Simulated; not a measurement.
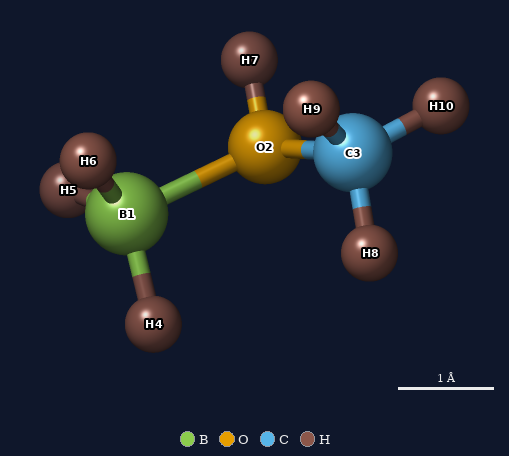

Figure 1. The structure as given in the input (ball-and-stick view, seen at a tilt; atoms are numbered from 1 in the order of the input).

Molecular dynamics of CH7BO (part 1 of 2)

- system: CH7BO
- method: RKS r2SCAN-rvv10/def2-SVP

The geometry comes from this level: PBE0-D4/def2-TZVP. Figures and captions count atoms from 1; the log counts them from 0 in places.

## The input
```yaml
crystal:
  periodic: [false, false, false]
  atoms:
    - {symbol: B, position_ang: [-1.054314, 0.432782, -0.686777]}
    - {symbol: O, position_ang: [0.530692, 0.048119, -0.485142]}
    - {symbol: C, position_ang: [0.837117, -0.595332, 0.757639]}
    - {symbol: H, position_ang: [-1.598140, -0.643776, -0.708932]}
    - {symbol: H, position_ang: [-1.045442, 1.029489, -1.736148]}
    - {symbol: H, position_ang: [-1.322675, 1.112557, 0.281825]}
    - {symbol: H, position_ang: [1.038548, 0.861712, -0.572533]}
    - {symbol: H, position_ang: [0.270751, -1.523046, 0.760839]}
    - {symbol: H, position_ang: [0.520325, 0.030041, 1.593941]}
    - {symbol: H, position_ang: [1.906338, -0.803647, 0.798290]}
basis:
  gaussian: {orbitals: def2-SVP}
hamiltonian: {xc: {name: r2SCAN}, dispersion: rvv10}
md: {timestep: 0.5 fs, n_steps: 50, ensemble: nvt_nose_hoover, temperature: 700, initial_velocities: maxwell_boltzmann, seed: 782}
```

Hardware: 4 threads of Arm Neoverse V1, 23 GiB of memory available, shared host.

Run as:
```bash
dft run in.yaml --threads 4 --pin off --events-out ev --progress --plain --max-ram 10444MiB
```

## The program's output
```
Functional definition: r2SCAN+rVV10
  name "r2SCAN+rVV10"
  cite "Furness, Kaplan, Ning, Perdew & Sun, J. Phys. Chem. Lett. 11, 8208 (2020) doi:10.1021/acs.jpclett.0c02405"
  cite "Furness, Kaplan, Ning, Perdew & Sun, J. Phys. Chem. Lett. 11, 9248 (2020) doi:10.1021/acs.jpclett.0c03077"
  cite "Vydrov & Van Voorhis, J. Chem. Phys. 133, 244103 (2010) doi:10.1063/1.3521275"
  cite "Sabatini, Gorni & de Gironcoli, Phys. Rev. B 87, 041108(R) (2013) doi:10.1103/PhysRevB.87.041108"
  cite "Ning et al., Phys. Rev. B 106, 075422 (2022) doi:10.1103/PhysRevB.106.075422"
  parent "r2scan"
  parameter k0 = 0.174
  parameter k1 = 0.065
  parameter a1 = 4.9479
  exchange = r2scan_x(k0 = k0, k1 = k1, a1 = a1)
  correlation = r2scan_c + rvv10(11.95, 0.0093)
861 factors; their error is unknown
mean field evaluation 1: about -3862.9963 eV, gradient 3.9e1 eV
mean field evaluation 2: about -3862.3851 eV, gradient 4.5e1 eV
mean field evaluation 4: about -3867.2080 eV, gradient 2.1e0 eV
mean field evaluation 8: about -3867.2173 eV, gradient 2.7e-2 eV
mean field evaluation 16: about -3867.1896 eV, gradient 2.6e-5 eV
mean field -3867.18963960 eV, -142.1165979799 hartree, gradient 2.6e-5 eV, S^2 0.000000; 0 other end points of the search recorded, 0 dependent functions left out
the calculation of the forces begins
reference -3867.18964878 eV, -142.1165983175 hartree; 13, 13 occupied and 64, 64 virtual orbitals, 861 factors
md step     0: t =     0.00 fs  T =   700.0 K  F+E_penalty+E_count = -3867.18963960 eV  E_kin = 0.723856 eV  conserved = -3866.46578360 eV  (25 SCF iters)
these checks for a lower state are left out or cut short: starts, cluster_reference, orbital_swaps, neighbouring_geometries, increment
861 factors; their error is unknown
mean field -3867.14497574 eV, -142.1149566136 hartree, gradient 1.9e-5 eV, S^2 0.000000; 0 other end points of the search recorded, 0 dependent functions left out
the calculation of the forces begins
reference -3867.14498489 eV, -142.1149569498 hartree; 13, 13 occupied and 64, 64 virtual orbitals, 861 factors
md step     1: t =     0.50 fs  T =   657.2 K  F+E_penalty+E_count = -3867.14497574 eV  E_kin = 0.679646 eV  conserved = -3866.46533039 eV  (28 SCF iters)
[... from here on the SCF iterations and repeated set-up lines of each step are left out, up to the last step ...]
md step     2: t =     1.00 fs  T =   572.7 K  F+E_penalty+E_count = -3867.05582364 eV  E_kin = 0.592190 eV  conserved = -3866.46363666 eV  (28 SCF iters)
md step     3: t =     1.50 fs  T =   472.6 K  F+E_penalty+E_count = -3866.94991537 eV  E_kin = 0.488659 eV  conserved = -3866.46126602 eV  (28 SCF iters)
md step     4: t =     2.00 fs  T =   391.3 K  F+E_penalty+E_count = -3866.86413052 eV  E_kin = 0.404633 eV  conserved = -3866.45951962 eV  (28 SCF iters)
md step     5: t =     2.50 fs  T =   353.6 K  F+E_penalty+E_count = -3866.82509777 eV  E_kin = 0.365629 eV  conserved = -3866.45951085 eV  (28 SCF iters)
md step     6: t =     3.00 fs  T =   359.9 K  F+E_penalty+E_count = -3866.83316672 eV  E_kin = 0.372136 eV  conserved = -3866.46110045 eV  (28 SCF iters)
md step     7: t =     3.50 fs  T =   388.1 K  F+E_penalty+E_count = -3866.86428350 eV  E_kin = 0.401313 eV  conserved = -3866.46307851 eV  (28 SCF iters)
md step     8: t =     4.00 fs  T =   409.3 K  F+E_penalty+E_count = -3866.88738974 eV  E_kin = 0.423225 eV  conserved = -3866.46432259 eV  (28 SCF iters)
md step     9: t =     4.50 fs  T =   403.4 K  F+E_penalty+E_count = -3866.88141224 eV  E_kin = 0.417140 eV  conserved = -3866.46449039 eV  (28 SCF iters)
md step    10: t =     5.00 fs  T =   365.4 K  F+E_penalty+E_count = -3866.84141527 eV  E_kin = 0.377861 eV  conserved = -3866.46383784 eV  (28 SCF iters)
md step    11: t =     5.50 fs  T =   302.8 K  F+E_penalty+E_count = -3866.77559636 eV  E_kin = 0.313160 eV  conserved = -3866.46278401 eV  (28 SCF iters)
md step    12: t =     6.00 fs  T =   230.1 K  F+E_penalty+E_count = -3866.69918585 eV  E_kin = 0.237922 eV  conserved = -3866.46167113 eV  (28 SCF iters)
md step    13: t =     6.50 fs  T =   163.2 K  F+E_penalty+E_count = -3866.62904316 eV  E_kin = 0.168777 eV  conserved = -3866.46072427 eV  (29 SCF iters)
md step    14: t =     7.00 fs  T =   116.3 K  F+E_penalty+E_count = -3866.57987771 eV  E_kin = 0.120297 eV  conserved = -3866.46008051 eV  (29 SCF iters)
md step    15: t =     7.50 fs  T =    99.2 K  F+E_penalty+E_count = -3866.56185355 eV  E_kin = 0.102581 eV  conserved = -3866.45980909 eV  (29 SCF iters)
md step    16: t =     8.00 fs  T =   116.0 K  F+E_penalty+E_count = -3866.57932503 eV  E_kin = 0.119982 eV  conserved = -3866.45992085 eV  (29 SCF iters)
md step    17: t =     8.50 fs  T =   165.2 K  F+E_penalty+E_count = -3866.63056567 eV  E_kin = 0.170821 eV  conserved = -3866.46038358 eV  (25 SCF iters)
md step    18: t =     9.00 fs  T =   239.7 K  F+E_penalty+E_count = -3866.70825452 eV  E_kin = 0.247843 eV  conserved = -3866.46114528 eV  (29 SCF iters)
md step    19: t =     9.50 fs  T =   327.9 K  F+E_penalty+E_count = -3866.80038470 eV  E_kin = 0.339119 eV  conserved = -3866.46214177 eV  (29 SCF iters)
md step    20: t =    10.00 fs  T =   415.1 K  F+E_penalty+E_count = -3866.89148561 eV  E_kin = 0.429292 eV  conserved = -3866.46326764 eV  (28 SCF iters)
md step    21: t =    10.50 fs  T =   485.1 K  F+E_penalty+E_count = -3866.96458000 eV  E_kin = 0.501590 eV  conserved = -3866.46431183 eV  (28 SCF iters)
md step    22: t =    11.00 fs  T =   523.6 K  F+E_penalty+E_count = -3867.00473894 eV  E_kin = 0.541437 eV  conserved = -3866.46490992 eV  (28 SCF iters)
md step    23: t =    11.50 fs  T =   524.1 K  F+E_penalty+E_count = -3867.00471908 eV  E_kin = 0.542004 eV  conserved = -3866.46462825 eV  (28 SCF iters)
md step    24: t =    12.00 fs  T =   493.3 K  F+E_penalty+E_count = -3866.97113180 eV  E_kin = 0.510063 eV  conserved = -3866.46328496 eV  (28 SCF iters)
md step    25: t =    12.50 fs  T =   451.9 K  F+E_penalty+E_count = -3866.92624246 eV  E_kin = 0.467352 eV  conserved = -3866.46139462 eV  (28 SCF iters)
md step    26: t =    13.00 fs  T =   427.5 K  F+E_penalty+E_count = -3866.89945647 eV  E_kin = 0.442094 eV  conserved = -3866.46014363 eV  (28 SCF iters)
md step    27: t =    13.50 fs  T =   437.4 K  F+E_penalty+E_count = -3866.90972210 eV  E_kin = 0.452309 eV  conserved = -3866.46047507 eV  (28 SCF iters)
md step    28: t =    14.00 fs  T =   477.0 K  F+E_penalty+E_count = -3866.95204621 eV  E_kin = 0.493292 eV  conserved = -3866.46212245 eV  (27 SCF iters)
md step    29: t =    14.50 fs  T =   523.3 K  F+E_penalty+E_count = -3867.00128836 eV  E_kin = 0.541113 eV  conserved = -3866.46388629 eV  (28 SCF iters)
md step    30: t =    15.00 fs  T =   550.0 K  F+E_penalty+E_count = -3867.02948123 eV  E_kin = 0.568791 eV  conserved = -3866.46477680 eV  (28 SCF iters)
md step    31: t =    15.50 fs  T =   542.3 K  F+E_penalty+E_count = -3867.02088103 eV  E_kin = 0.560738 eV  conserved = -3866.46461844 eV  (28 SCF iters)
md step    32: t =    16.00 fs  T =   499.6 K  F+E_penalty+E_count = -3866.97557396 eV  E_kin = 0.516635 eV  conserved = -3866.46379180 eV  (28 SCF iters)
md step    33: t =    16.50 fs  T =   432.2 K  F+E_penalty+E_count = -3866.90450299 eV  E_kin = 0.446941 eV  conserved = -3866.46275918 eV  (28 SCF iters)
md step    34: t =    17.00 fs  T =   354.2 K  F+E_penalty+E_count = -3866.82264233 eV  E_kin = 0.366321 eV  conserved = -3866.46181767 eV  (28 SCF iters)
md step    35: t =    17.50 fs  T =   279.4 K  F+E_penalty+E_count = -3866.74425358 eV  E_kin = 0.288914 eV  conserved = -3866.46108431 eV  (26 SCF iters)
md step    36: t =    18.00 fs  T =   218.7 K  F+E_penalty+E_count = -3866.68074811 eV  E_kin = 0.226116 eV  conserved = -3866.46058103 eV  (29 SCF iters)
md step    37: t =    18.50 fs  T =   179.7 K  F+E_penalty+E_count = -3866.64006556 eV  E_kin = 0.185874 eV  conserved = -3866.46031033 eV  (30 SCF iters)
md step    38: t =    19.00 fs  T =   166.8 K  F+E_penalty+E_count = -3866.62646390 eV  E_kin = 0.172447 eV  conserved = -3866.46028973 eV  (30 SCF iters)
md step    39: t =    19.50 fs  T =   179.9 K  F+E_penalty+E_count = -3866.64018597 eV  E_kin = 0.186071 eV  conserved = -3866.46055016 eV  (29 SCF iters)
md step    40: t =    20.00 fs  T =   215.2 K  F+E_penalty+E_count = -3866.67700932 eV  E_kin = 0.222522 eV  conserved = -3866.46111486 eV  (28 SCF iters)
md step    41: t =    20.50 fs  T =   263.9 K  F+E_penalty+E_count = -3866.72800399 eV  E_kin = 0.272906 eV  conserved = -3866.46196676 eV  (28 SCF iters)
md step    42: t =    21.00 fs  T =   313.5 K  F+E_penalty+E_count = -3866.78000268 eV  E_kin = 0.324167 eV  conserved = -3866.46300564 eV  (28 SCF iters)
md step    43: t =    21.50 fs  T =   349.1 K  F+E_penalty+E_count = -3866.81742457 eV  E_kin = 0.360950 eV  conserved = -3866.46399920 eV  (28 SCF iters)
md step    44: t =    22.00 fs  T =   357.3 K  F+E_penalty+E_count = -3866.82613202 eV  E_kin = 0.369492 eV  conserved = -3866.46455272 eV  (28 SCF iters)
md step    45: t =    22.50 fs  T =   332.3 K  F+E_penalty+E_count = -3866.79953956 eV  E_kin = 0.343638 eV  conserved = -3866.46420237 eV  (28 SCF iters)
md step    46: t =    23.00 fs  T =   281.6 K  F+E_penalty+E_count = -3866.74529861 eV  E_kin = 0.291224 eV  conserved = -3866.46273005 eV  (28 SCF iters)
md step    47: t =    23.50 fs  T =   228.2 K  F+E_penalty+E_count = -3866.68765396 eV  E_kin = 0.235975 eV  conserved = -3866.46063628 eV  (28 SCF iters)
md step    48: t =    24.00 fs  T =   202.2 K  F+E_penalty+E_count = -3866.65908977 eV  E_kin = 0.209135 eV  conserved = -3866.45917573 eV  (28 SCF iters)
md step    49: t =    24.50 fs  T =   224.1 K  F+E_penalty+E_count = -3866.68165328 eV  E_kin = 0.231693 eV  conserved = -3866.45944937 eV  (28 SCF iters)
these checks for a lower state are left out or cut short: starts, cluster_reference, orbital_swaps, neighbouring_geometries, increment
861 factors; their error is unknown
mean field -3866.75118336 eV, -142.1004850104 hartree, gradient 2.2e-5 eV, S^2 0.000000; 0 other end points of the search recorded, 0 dependent functions left out
the calculation of the forces begins
reference -3866.75119240 eV, -142.1004853426 hartree; 13, 13 occupied and 64, 64 virtual orbitals, 861 factors
861 factors; their error is unknown
mean field evaluation 416: about -3866.7512 eV, gradient 7.0e-4 eV
mean field -3866.75118336 eV, -142.1004850104 hartree, gradient 2.2e-5 eV, S^2 0.000000; 1 other end points of the search recorded, 0 dependent functions left out
the calculation of the forces begins
reference -3866.75119240 eV, -142.1004853426 hartree; 13, 13 occupied and 64, 64 virtual orbitals, 861 factors
md step    50: t =    25.00 fs  T =   289.8 K  F+E_penalty+E_count = -3866.75118336 eV  E_kin = 0.299703 eV  conserved = -3866.46130275 eV  (26 SCF iters)
```

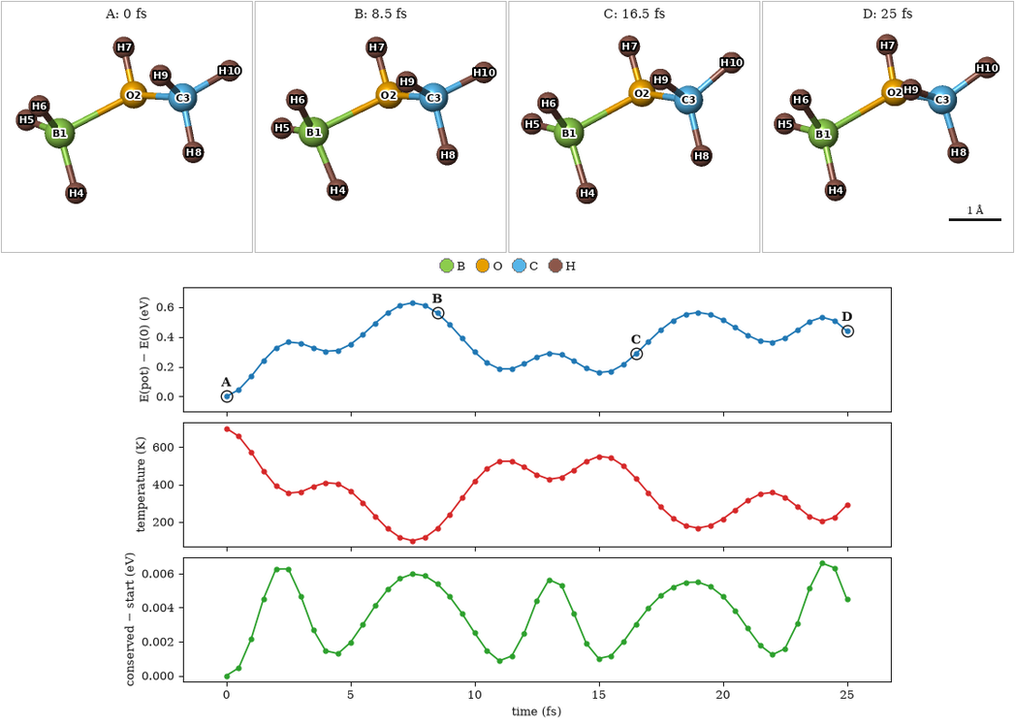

Figure 2. Frames of the molecular dynamics (ball-and-stick, seen at a tilt) above the curves, on which the letters mark them. The trajectory kept here has 51 frames over 25 fs. The temperature starts at 700 K, ranges from 99 to 700 K and averages 338 K over the second half. The potential energy ends 0.438 eV above its first value. The conserved quantity stays within 0.0066 eV. After an unweighted best fit of the last frame on the first, the root-mean-square displacement is 0.18 Å, and H9 has moved furthest (0.35 Å).

```
Total energy: -3866.75119240 eV, -142.1004853426 hartree
Atom 0 at    -1.041585     0.395135    -0.640714 Å, force     0.186600     2.243199     0.333031 eV/Å
Atom 1 at     0.582081     0.077765    -0.549970 Å, force    -0.741870    -2.312236     1.188751 eV/Å
Atom 2 at     0.784361    -0.610987     0.777697 Å, force     1.180269    -0.119473    -3.319216 eV/Å
Atom 3 at    -1.680697    -0.571154    -0.412429 Å, force     0.008377    -1.028780    -0.246913 eV/Å
Atom 4 at    -1.161825     1.016142    -1.679505 Å, force    -0.019386    -0.365153    -0.258240 eV/Å
Atom 5 at    -1.233653     1.201463     0.299200 Å, force     0.241675    -0.252550    -0.183896 eV/Å
Atom 6 at     1.111148     0.869315    -0.589326 Å, force     0.244716     0.810922     0.051146 eV/Å
Atom 7 at     0.345383    -1.579321     0.695933 Å, force    -0.484878    -0.936062    -0.365847 eV/Å
Atom 8 at     0.231633    -0.043399     1.417802 Å, force    -1.439483     1.775302     2.594524 eV/Å
Atom 9 at     1.834187    -0.709991     0.981575 Å, force     0.823980     0.184831     0.206662 eV/Å
Dipole moment:     0.946142    -0.159712     0.417172 e Å
```

## Trajectory as extended XYZ (Å, eV, eV/Å), 20 of the 51 frames kept, from step=0 to step=50
```
10
Properties=species:S:1:pos:R:3:forces:R:3 step=0 time_fs=0.0 energy=-3867.18964 temperature=700.0
B    -1.0543    0.4328   -0.6868    0.0587  -0.0052  -0.0155
O     0.5307    0.0481   -0.4851   -0.0875  -0.2254  -0.0621
C     0.8371   -0.5953    0.7576    0.0126   0.1154  -0.1734
H    -1.5981   -0.6438   -0.7089   -0.1246  -0.2314  -0.0131
H    -1.0454    1.0295   -1.7361   -0.0031   0.1227  -0.2243
H    -1.3227    1.1126    0.2818   -0.0566   0.1482   0.2110
H     1.0385    0.8617   -0.5725    0.1566   0.2602  -0.0354
H     0.2708   -1.5230    0.7608   -0.1661  -0.2752   0.0183
H     0.5203    0.0300    1.5939   -0.0980   0.1668   0.2749
H     1.9063   -0.8036    0.7983    0.3079  -0.0761   0.0195
10
Properties=species:S:1:pos:R:3:forces:R:3 step=3 time_fs=1.5 energy=-3866.94992 temperature=472.6
B    -1.0546    0.4422   -0.6775    0.1263  -1.1835  -0.2192
O     0.5340    0.0389   -0.4854    0.3956   1.0884  -0.4344
C     0.8303   -0.5810    0.7590    0.8872  -1.3891  -2.6625
H    -1.5576   -0.6798   -0.7279   -0.1088   0.2844   0.1801
H    -1.0564    0.9796   -1.7406   -0.0111   0.4593  -0.4709
H    -1.2864    1.1065    0.2879   -0.2731   0.3700   0.4741
H     1.0366    0.8783   -0.5435   -0.2617  -0.4308  -0.1013
H     0.3016   -1.4976    0.7254   -0.8356  -1.2708   0.1175
H     0.4903   -0.0226    1.5370   -0.9380   2.0296   2.7996
H     1.8738   -0.8265    0.7677    1.0194   0.0426   0.3170
10
Properties=species:S:1:pos:R:3:forces:R:3 step=5 time_fs=2.5 energy=-3866.82510 temperature=353.6
B    -1.0546    0.4474   -0.6716    0.1534  -1.6968  -0.3874
O     0.5364    0.0334   -0.4859    0.5526   1.7229  -0.6123
C     0.8265   -0.5727    0.7576    1.0748  -1.9665  -3.0061
H    -1.5319   -0.7012   -0.7387   -0.1321   0.5661   0.3040
H    -1.0639    0.9514   -1.7488   -0.0161   0.5771  -0.4626
H    -1.2653    1.1065    0.2973   -0.3600   0.4169   0.5033
H     1.0327    0.8853   -0.5253   -0.3844  -0.6666  -0.1855
H     0.3131   -1.4944    0.7030   -0.9499  -1.3892   0.1837
H     0.4605   -0.0364    1.5285   -1.0496   2.2543   3.1727
H     1.8633   -0.8413    0.7507    1.1112   0.1818   0.4902
```

Time and hardware: the run behind this (10 atoms in its input) took 88 s of wall time on 4 threads of Arm Neoverse V1. The machine was shared with other jobs. The program was a development build.
